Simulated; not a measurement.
# Magnetic order in a calculation of TlFeSe₂

TlFeSe₂, monoclinic, space group C2/m (No. 12). Collinear spins, PBE+U. Red arrows stand for moments up, blue ones for moments down; the arrows' direction in space is only a way to draw them. Other atoms are drawn small. Thin lines mark a cell that repeats in the calculation.

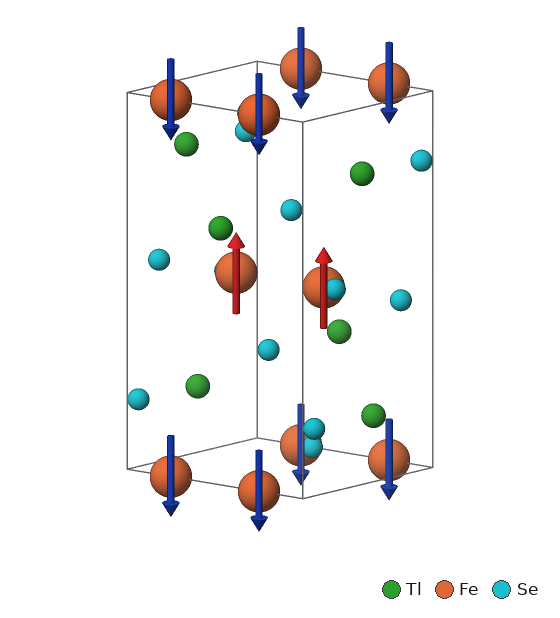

The Fe atoms carry 3.31 μB each, as the program attributes them to the atoms. Counted once each, as many moments point up as down, so the order is antiferromagnetic; the picture shows some atoms more than once. Seen from any one Fe atom, both Fe at 2.74 Å are parallel; both Fe at 5.49 Å are parallel; both Fe at 5.99 Å are antiparallel. One run doesn't tell whether another order has a lower energy.

Measured cost: 2 min on 4 threads of Arm Neoverse V2, shared host (SCF, PBE+U, spin-polarised, TlFeSe2, 16 atoms, k-mesh 3×6×6, cutoff 420 eV).
